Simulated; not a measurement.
## C₂H₄CuNS (charge −1): geometry relaxation

The run: geometry relaxation of C₂H₄CuNS (Cu(NCMe)(SH)), charge −1, multiplicity 2. Method and program: UKS PBE-D4/def2-SVPD.

The geometry: PBE-D4/def2-SVP start.

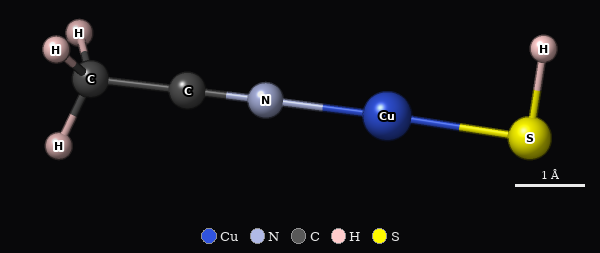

*The structure as given in the input (ball-and-stick view, seen at an oblique angle). Sticks mark near contacts.*

Bond lengths as drawn: Cu–N 1.82 Å, Cu–S 2.14 Å, C–C 1.45 Å, C–H 1.11 Å, C–N 1.17 Å and H–S 1.37 Å.

### Input
```yaml
crystal:
  periodic: [false, false, false]
  atoms:
    - {symbol: Cu, position_ang: [0.119771, 0.050387, -2.155866]}
    - {symbol: N, position_ang: [0.117778, 0.052095, -0.331375]}
    - {symbol: C, position_ang: [0.120641, 0.056169, 0.842337]}
    - {symbol: C, position_ang: [0.130459, 0.065573, 2.292500]}
    - {symbol: H, position_ang: [1.036363, 0.586079, 2.664458]}
    - {symbol: H, position_ang: [0.132052, -0.970083, 2.689844]}
    - {symbol: H, position_ang: [-0.763326, 0.592704, 2.684489]}
    - {symbol: S, position_ang: [0.170457, 0.072477, -4.297006]}
    - {symbol: H, position_ang: [-1.064186, -0.505391, -4.389383]}
basis:
  gaussian: {orbitals: def2-SVPD}
total_charge: -1
magnetization: {spin_polarized: true, initial_magnetization: 1}
hamiltonian: {xc: pbe, dispersion: d4}
scf: {lower_state_search: "off"}
output: {orbitals: {seedname: orbitals}}
relax: {f_tol: 0.02, max_steps: 100}
```

Run as:
```bash
dft run in.yaml --threads 4 --pin off --events-out ev --progress --plain --max-ram 3916MiB
```

### The program's output
```
Functional definition: PBE
  name "PBE"
  cite "Perdew, Burke & Ernzerhof, Phys. Rev. Lett. 77, 3865 (1996) doi:10.1103/PhysRevLett.77.3865"
  parent pbe
  parameter kappa = 0.804
  parameter beta = 0.06672455060314922
  exchange = pbe_x(kappa = kappa, mu = beta*pi^2/3)
  correlation = pbe_c(beta = beta)
these checks for a lower state are left out or cut short: stability, starts, cluster_reference, orbital_swaps, neighbouring_geometries, increment
1439 factors; their error is unknown
mean field evaluation 1: about -59041.1800 eV, gradient 1.2e2 eV
mean field evaluation 2: about -58797.0101 eV, gradient 2.1e2 eV
mean field evaluation 4: about -59016.3585 eV, gradient 8.6e1 eV
mean field evaluation 8: about -59078.3706 eV, gradient 5.9e0 eV
mean field evaluation 16: about -59078.5958 eV, gradient 1.4e-4 eV
mean field -59078.59580003 eV, -2171.0983507405 hartree, gradient 2.9e-6 eV, S^2 0.751276; 0 other end points of the search recorded, 0 dependent functions left out
the calculation of the forces begins
reference -59078.59585593 eV, -2171.0983527949 hartree; 35, 34 occupied and 118, 119 virtual orbitals, 1439 factors
relax step   1: F+E_penalty+E_count = -59078.79473869 eV  Δ(F+E_penalty+E_count) = +0.000e0 eV  max|allowed force component| = 1.705e0 eV/Å  Δτ_max = 0.0000 Å  (64 SCF iters, accepted)
these checks for a lower state are left out or cut short: stability, starts, cluster_reference, orbital_swaps, neighbouring_geometries, increment
1439 factors; their error is unknown
mean field -59078.81178923 eV, -2171.1062881972 hartree, gradient 1.7e-6 eV, S^2 0.751975; 0 other end points of the search recorded, 0 dependent functions left out
[... from here on the field's lines of each further geometry are left out, up to the last ...]
relax step   2: F+E_penalty+E_count = -59079.00931166 eV  Δ(F+E_penalty+E_count) = -2.146e-1 eV  max|allowed force component| = 1.412e0 eV/Å  Δτ_max = 0.1485 Å  (36 SCF iters, accepted)
relax step   3: F+E_penalty+E_count = -59079.22436076 eV  Δ(F+E_penalty+E_count) = -2.150e-1 eV  max|allowed force component| = 9.168e-1 eV/Å  Δτ_max = 0.1928 Å  (32 SCF iters, accepted)
relax step   4: F+E_penalty+E_count = -59079.37964042 eV  Δ(F+E_penalty+E_count) = -1.553e-1 eV  max|allowed force component| = 7.288e-1 eV/Å  Δτ_max = 0.1907 Å  (29 SCF iters, accepted)
relax step   5: F+E_penalty+E_count = -59079.52120013 eV  Δ(F+E_penalty+E_count) = -1.416e-1 eV  max|allowed force component| = 6.419e-1 eV/Å  Δτ_max = 0.1949 Å  (30 SCF iters, accepted)
relax step   6: F+E_penalty+E_count = -59079.54409385 eV  Δ(F+E_penalty+E_count) = -2.289e-2 eV  max|allowed force component| = 2.154e0 eV/Å  Δτ_max = 0.2000 Å  (29 SCF iters, accepted)
relax step   7: F+E_penalty+E_count = -59079.63382302 eV  Δ(F+E_penalty+E_count) = -8.973e-2 eV  max|allowed force component| = 3.987e-1 eV/Å  Δτ_max = 0.0827 Å  (28 SCF iters, accepted)
relax step   8: F+E_penalty+E_count = -59079.64487122 eV  Δ(F+E_penalty+E_count) = -1.105e-2 eV  max|allowed force component| = 1.143e-1 eV/Å  Δτ_max = 0.1047 Å  (24 SCF iters, accepted)
relax step   9: F+E_penalty+E_count = -59079.64766206 eV  Δ(F+E_penalty+E_count) = -2.791e-3 eV  max|allowed force component| = 1.337e-1 eV/Å  Δτ_max = 0.0756 Å  (24 SCF iters, accepted)
relax step  10: F+E_penalty+E_count = -59079.64957941 eV  Δ(F+E_penalty+E_count) = -1.917e-3 eV  max|allowed force component| = 3.543e-1 eV/Å  Δτ_max = 0.0381 Å  (24 SCF iters, accepted)
relax step  11: F+E_penalty+E_count = -59079.65070966 eV  Δ(F+E_penalty+E_count) = -1.130e-3 eV  max|allowed force component| = 1.839e-1 eV/Å  Δτ_max = 0.0189 Å  (23 SCF iters, accepted)
relax step  12: F+E_penalty+E_count = -59079.65202811 eV  Δ(F+E_penalty+E_count) = -1.318e-3 eV  max|allowed force component| = 7.345e-2 eV/Å  Δτ_max = 0.0390 Å  (23 SCF iters, accepted)
relax step  13: F+E_penalty+E_count = -59079.65372451 eV  Δ(F+E_penalty+E_count) = -1.696e-3 eV  max|allowed force component| = 1.195e-1 eV/Å  Δτ_max = 0.1185 Å  (27 SCF iters, accepted)
relax step  14: F+E_penalty+E_count = -59079.65438744 eV  Δ(F+E_penalty+E_count) = -6.629e-4 eV  max|allowed force component| = 7.147e-2 eV/Å  Δτ_max = 0.0080 Å  (25 SCF iters, accepted)
relax step  15: F+E_penalty+E_count = -59079.65405194 eV  Δ(F+E_penalty+E_count) = +3.355e-4 eV  max|allowed force component| = 4.667e-2 eV/Å  Δτ_max = 0.0317 Å  (25 SCF iters, rejected (line search))
the calculation of the forces begins
reference -59079.45103682 eV, -2171.1297801130 hartree; 35, 34 occupied and 118, 119 virtual orbitals, 1439 factors
relax step  16: F+E_penalty+E_count = -59079.65485045 eV  Δ(F+E_penalty+E_count) = -4.630e-4 eV  max|allowed force component| = 1.823e-2 eV/Å  Δτ_max = 0.0151 Å  (24 SCF iters, accepted)
these checks for a lower state are left out or cut short: stability, starts, cluster_reference, orbital_swaps, neighbouring_geometries, increment
1439 factors; their error is unknown
mean field -59079.45083764 eV, -2171.1297727933 hartree, gradient 1.8e-6 eV, S^2 0.752092; 0 other end points of the search recorded, 0 dependent functions left out
the calculation of the forces begins
reference -59079.45089525 eV, -2171.1297749103 hartree; 35, 34 occupied and 118, 119 virtual orbitals, 1439 factors
relax step  17: F+E_penalty+E_count = -59079.65499910 eV  Δ(F+E_penalty+E_count) = -1.487e-4 eV  max|allowed force component| = 1.426e-2 eV/Å  Δτ_max = 0.0318 Å  (24 SCF iters, accepted)
```

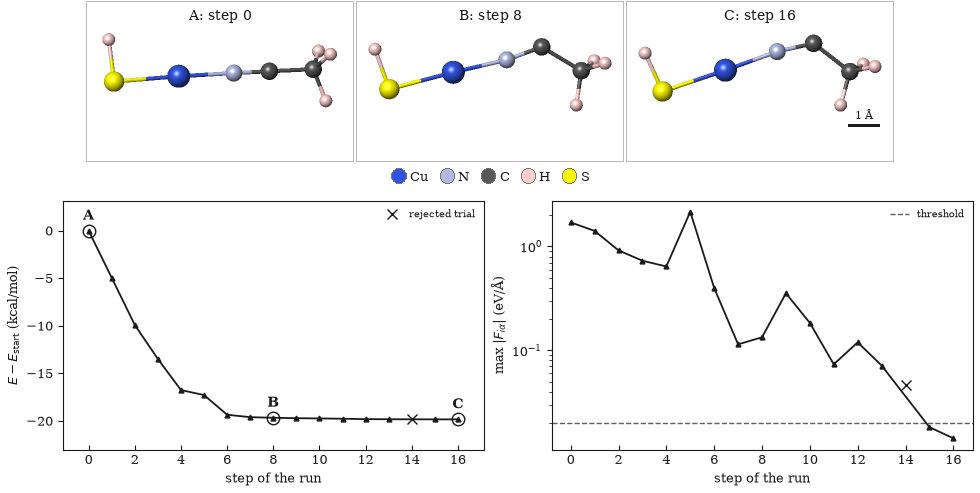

*Frames of the relaxation (ball-and-stick view, seen at a tilt) above the curves, on which the letters mark them (the first geometry is step 0 here and step 1 in the log).*

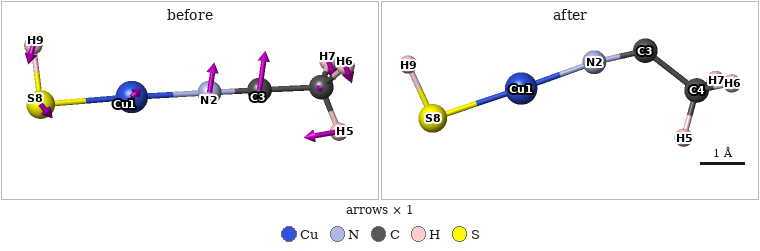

*Before (left) and after (right) the relaxation, at one scale (ball-and-stick view, seen at a tilt). The pink arrows give the displacements, at true length.*

After 16 geometry steps the energy has fallen by 19.8 kcal/mol. The largest force component goes from 1.7 to 0.014 eV/Å. The line search rejected the trial step at point 14 (counted from 0) and went back. The largest move after the best rigid fit is that of C3, 0.91 Å. By element the largest moves are C 0.91 Å, H 0.84 Å, N 0.70 Å, S 0.44 Å, Cu 0.30 Å. Distances before and after: C3–C4 1.450 → 1.515 Å, N2–C3 1.174 → 1.225 Å, Cu1–S8 2.142 → 2.175 Å, Cu1–N2 1.824 → 1.808 Å. Among the angles that change: N2–C3–C4 179.7° → 130.4°, Cu1–N2–C3 179.8° → 173.1°, Cu1–S8–H9 92.4° → 97.2°. (Atoms are counted from 1 in the order of the input.)

```
Total energy: -59079.65505671 eV, -2171.1372777056 hartree
Atom 0 at    -0.046214    -0.014577    -1.921053 Å, force     0.007453     0.004158    -0.003730 eV/Å
Atom 1 at    -0.492767    -0.265162    -0.187528 Å, force    -0.003489    -0.002753     0.005208 eV/Å
Atom 2 at    -0.668447    -0.366973     1.020084 Å, force     0.014265     0.006622     0.012557 eV/Å
Atom 3 at     0.191307     0.093831     2.178897 Å, force    -0.007300    -0.004073    -0.005867 eV/Å
Atom 4 at     1.128187     0.598609     1.827880 Å, force     0.000882     0.002820    -0.009323 eV/Å
Atom 5 at     0.464886    -0.768592     2.820899 Å, force    -0.002908    -0.007271     0.000013 eV/Å
Atom 6 at    -0.378072     0.795777     2.822294 Å, force    -0.004196     0.003019     0.001266 eV/Å
Atom 7 at     0.454903     0.267153    -4.018668 Å, force    -0.007736    -0.004549     0.006039 eV/Å
Atom 8 at    -0.653773    -0.340057    -4.542808 Å, force     0.003029     0.002027    -0.006163 eV/Å
Dipole moment:     0.006483     0.001766     0.267373 e Å
Checks for a lower state left out: stability, starts, cluster_reference, orbital_swaps, neighbouring_geometries, increment
```

### Trajectory as extended XYZ (Å, eV, eV/Å), 12 of the 17 frames kept, from step=1 to step=17
```
9
Properties=species:S:1:pos:R:3:forces:R:3 step=1 energy=-59078.79474
Cu    0.1198    0.0504   -2.1559    0.5315   0.2532   0.3030
N     0.1178    0.0521   -0.3314    0.4043   0.1963  -1.7052
C     0.1206    0.0562    0.8423   -1.5583  -0.7868   1.6581
C     0.1305    0.0656    2.2925   -0.2297  -0.1198  -0.4520
H     1.0364    0.5861    2.6645    0.9297   0.5381   0.6478
H     0.1321   -0.9701    2.6898   -0.0104   0.1502  -0.0742
H    -0.7633    0.5927    2.6845    0.1795  -0.1143  -0.0708
S     0.1705    0.0725   -4.2970   -0.0779  -0.0373  -0.1063
H    -1.0642   -0.5054   -4.3894   -0.1687  -0.0798  -0.2002
9
Properties=species:S:1:pos:R:3:forces:R:3 step=2 energy=-59079.00931
Cu    0.2029    0.0899   -2.1486    0.1997   0.1056   0.1985
N     0.0894    0.0384   -0.3246    0.5147   0.2584  -0.8170
C     0.0539    0.0243    0.8645   -1.4117  -0.7300   0.7800
C     0.1339    0.0685    2.3144    0.2902   0.1325  -0.4391
H     1.0666    0.6017    2.6852    0.3932   0.2204   0.3205
H     0.1417   -0.9586    2.7236    0.0148   0.0394   0.0096
H    -0.7454    0.5933    2.7283    0.0402  -0.0037   0.0188
S     0.1437    0.0599   -4.3071   -0.1143  -0.0536  -0.1100
H    -1.0868   -0.5175   -4.5357    0.0731   0.0311   0.0388
9
Properties=species:S:1:pos:R:3:forces:R:3 step=4 energy=-59079.37964
Cu    0.3382    0.1661   -2.1246   -0.4233  -0.2104   0.2791
N    -0.0657   -0.0388   -0.3255    0.4358   0.2309   0.5353
C    -0.2874   -0.1504    0.8718   -0.3394  -0.1789  -0.5468
C     0.1438    0.0741    2.2850    0.7176   0.4203   0.0013
H     1.1535    0.6415    2.4985   -0.7288  -0.4139  -0.4332
H     0.2124   -0.9104    2.7922    0.0412   0.0292  -0.0175
H    -0.6570    0.6282    2.8180    0.0658   0.0079  -0.0341
S     0.1990    0.0933   -4.3185   -0.0721  -0.0292   0.0134
H    -1.0368   -0.5035   -4.4969    0.3033   0.1442   0.2025
9
Properties=species:S:1:pos:R:3:forces:R:3 step=5 energy=-59079.52120
Cu    0.3037    0.1508   -2.0931   -0.3837  -0.1934   0.3347
N    -0.1098   -0.0591   -0.2975    0.2442   0.1293   0.2710
C    -0.4181   -0.2164    0.8799    0.0392   0.0210  -0.2822
C     0.1392    0.0718    2.2619    0.4412   0.2646  -0.1638
H     1.1484    0.6364    2.3038   -0.6419  -0.3559  -0.2049
H     0.2612   -0.8888    2.8101    0.0235   0.0868  -0.0748
H    -0.6078    0.6563    2.8452    0.1108  -0.0367  -0.1009
S     0.2564    0.1246   -4.2912    0.0354   0.0218   0.1417
H    -0.9731   -0.4754   -4.4189    0.1314   0.0625   0.0793
9
Properties=species:S:1:pos:R:3:forces:R:3 step=7 energy=-59079.63382
Cu    0.1121    0.0616   -2.0107    0.0179   0.0069  -0.0767
N    -0.1978   -0.1019   -0.2432   -0.0118  -0.0022   0.1069
C    -0.5372   -0.2811    0.9213   -0.2143  -0.1160  -0.2068
C     0.1434    0.0714    2.2097    0.2154   0.1141   0.3987
H     1.1141    0.6099    2.0261   -0.0471  -0.0307   0.0772
H     0.3461   -0.8413    2.8172   -0.0092   0.0825  -0.1471
H    -0.5090    0.7096    2.8500    0.0617  -0.0496  -0.1557
S     0.3646    0.1924   -4.1707   -0.0109  -0.0036   0.0861
H    -0.8364   -0.4206   -4.3996   -0.0018  -0.0015  -0.0826
9
Properties=species:S:1:pos:R:3:forces:R:3 step=8 energy=-59079.64487
Cu    0.0774    0.0433   -1.9949   -0.0289  -0.0150  -0.0859
N    -0.2238   -0.1160   -0.2226   -0.0481  -0.0233   0.0290
C    -0.5628   -0.2956    0.9425    0.0819   0.0395   0.0152
C     0.1552    0.0775    2.2259    0.0741   0.0461  -0.0201
H     1.1248    0.6138    2.0275   -0.1143  -0.0611   0.0159
H     0.3672   -0.8370    2.8207   -0.0255   0.0529  -0.0063
H    -0.4942    0.7263    2.8522    0.0390  -0.0507  -0.0137
S     0.3684    0.1965   -4.1507   -0.0708  -0.0354   0.0431
H    -0.8122   -0.4088   -4.5007    0.0927   0.0470   0.0229
9
Properties=species:S:1:pos:R:3:forces:R:3 step=10 energy=-59079.64958
Cu    0.0065    0.0080   -1.9832    0.0209   0.0120  -0.0497
N    -0.2944   -0.1535   -0.2158   -0.0931  -0.0500   0.3543
C    -0.5859   -0.3109    0.9680    0.0744   0.0396  -0.2244
C     0.1705    0.0850    2.2208   -0.0182  -0.0116  -0.0413
H     1.1308    0.6140    1.9880    0.0054   0.0037  -0.0146
H     0.3946   -0.8166    2.8276   -0.0005   0.0028   0.0063
H    -0.4596    0.7424    2.8545    0.0029  -0.0008   0.0038
S     0.3919    0.2140   -4.1090    0.0506   0.0268  -0.0148
H    -0.7544   -0.3823   -4.5510   -0.0424  -0.0225  -0.0197
9
Properties=species:S:1:pos:R:3:forces:R:3 step=11 energy=-59079.65071
Cu   -0.0025    0.0043   -1.9773    0.0120   0.0066  -0.0206
N    -0.3098   -0.1619   -0.2087   -0.0725  -0.0384   0.1839
C    -0.5948   -0.3165    0.9756    0.0462   0.0238  -0.1301
C     0.1721    0.0854    2.2189   -0.0023  -0.0023  -0.0061
H     1.1296    0.6121    1.9701    0.0035   0.0014   0.0003
H     0.4019   -0.8113    2.8310    0.0021  -0.0001  -0.0039
H    -0.4503    0.7473    2.8559    0.0006   0.0032  -0.0049
S     0.3963    0.2182   -4.1006    0.0365   0.0198  -0.0163
H    -0.7424   -0.3777   -4.5649   -0.0262  -0.0140  -0.0024
9
Properties=species:S:1:pos:R:3:forces:R:3 step=13 energy=-59079.65372
Cu   -0.0322   -0.0064   -1.9437   -0.0303  -0.0143   0.1195
N    -0.4471   -0.2372   -0.1921    0.0009  -0.0048   0.0307
C    -0.6490   -0.3546    1.0118    0.0432   0.0283  -0.0980
C     0.1866    0.0912    2.1956    0.0304   0.0205  -0.0043
H     1.1325    0.6031    1.8696   -0.0703  -0.0395   0.0292
H     0.4470   -0.7822    2.8317   -0.0098   0.0430  -0.0367
H    -0.3976    0.7845    2.8386    0.0300  -0.0359  -0.0407
S     0.4362    0.2554   -4.0494    0.0035   0.0011  -0.0067
H    -0.6766   -0.3538   -4.5622    0.0023   0.0016   0.0069
9
Properties=species:S:1:pos:R:3:forces:R:3 step=14 energy=-59079.65439
Cu   -0.0349   -0.0072   -1.9379   -0.0197  -0.0111   0.0715
N    -0.4528   -0.2409   -0.1910   -0.0123  -0.0090   0.0269
C    -0.6534   -0.3572    1.0128    0.0484   0.0275  -0.0659
C     0.1872    0.0914    2.1917    0.0157   0.0110   0.0011
H     1.1310    0.6019    1.8622   -0.0434  -0.0226   0.0094
H     0.4506   -0.7791    2.8287   -0.0080   0.0174  -0.0191
H    -0.3940    0.7859    2.8346    0.0127  -0.0173  -0.0202
S     0.4392    0.2564   -4.0420    0.0008   0.0006  -0.0125
H    -0.6728   -0.3512   -4.5591    0.0058   0.0035   0.0089
9
Properties=species:S:1:pos:R:3:forces:R:3 step=16 energy=-59079.65485
Cu   -0.0393   -0.0114   -1.9294   -0.0004   0.0006  -0.0091
N    -0.4652   -0.2494   -0.1897   -0.0080  -0.0061   0.0178
C    -0.6565   -0.3593    1.0150    0.0121   0.0093   0.0015
C     0.1892    0.0930    2.1876   -0.0182  -0.0111  -0.0173
H     1.1293    0.6013    1.8507    0.0047   0.0012   0.0005
H     0.4543   -0.7760    2.8245    0.0052   0.0015   0.0013
H    -0.3890    0.7887    2.8299    0.0006   0.0026   0.0007
S     0.4433    0.2591   -4.0323    0.0112   0.0057   0.0017
H    -0.6660   -0.3461   -4.5563   -0.0072  -0.0037   0.0028
9
Properties=species:S:1:pos:R:3:forces:R:3 step=17 energy=-59079.65500
Cu   -0.0462   -0.0146   -1.9211    0.0075   0.0042  -0.0037
N    -0.4928   -0.2652   -0.1875   -0.0035  -0.0028   0.0052
C    -0.6684   -0.3670    1.0201    0.0143   0.0066   0.0126
C     0.1913    0.0938    2.1789   -0.0073  -0.0041  -0.0059
H     1.1282    0.5986    1.8279    0.0009   0.0028  -0.0093
H     0.4649   -0.7686    2.8209   -0.0029  -0.0073   0.0000
H    -0.3781    0.7958    2.8223   -0.0042   0.0030   0.0013
S     0.4549    0.2672   -4.0187   -0.0077  -0.0045   0.0060
H    -0.6538   -0.3401   -4.5428    0.0030   0.0020  -0.0062
```

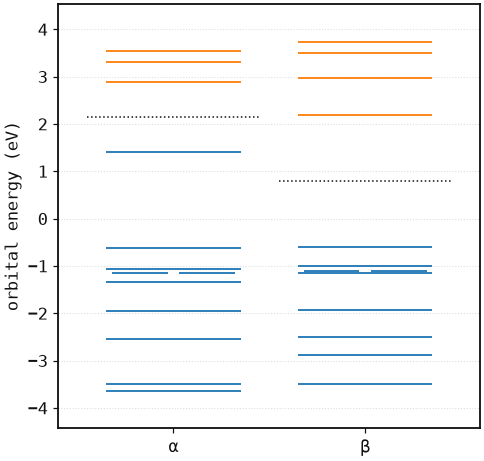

*Orbital energies near the frontier for α and β spins; the dotted line parts filled from empty levels, and levels within 0.02 eV of each other stand side by side.*

α: highest filled 1.40 eV, lowest empty 2.89 eV, 1.49 eV apart; β: highest filled −0.61 eV, lowest empty 2.20 eV, 2.81 eV apart.

### Results in brief

| quantity | value |
| --- | --- |
| outcome | converged |
| total energy | −59079.6551 eV |
| mean-field energy | −59079.4509 eV |
| dispersion energy | −0.2042 eV |
| ⟨S²⟩ | 0.752 |
| HOMO (either spin) | 1.40 eV |
| LUMO (either spin) | 2.20 eV |
| largest force (length of the vector) at the end | 0.020 eV/Å |
| hardware | 4 threads of Intel Xeon @ 2.50GHz, 31 GiB of memory available, shared host |
| wall time | 48 s (CPU time 2.9 min) |
| peak memory | 0.26 GiB |

### Notes

The highest filled orbital lies above zero: either the extra electron isn't bound at this level, or the self-interaction error of the functional lifts the level.
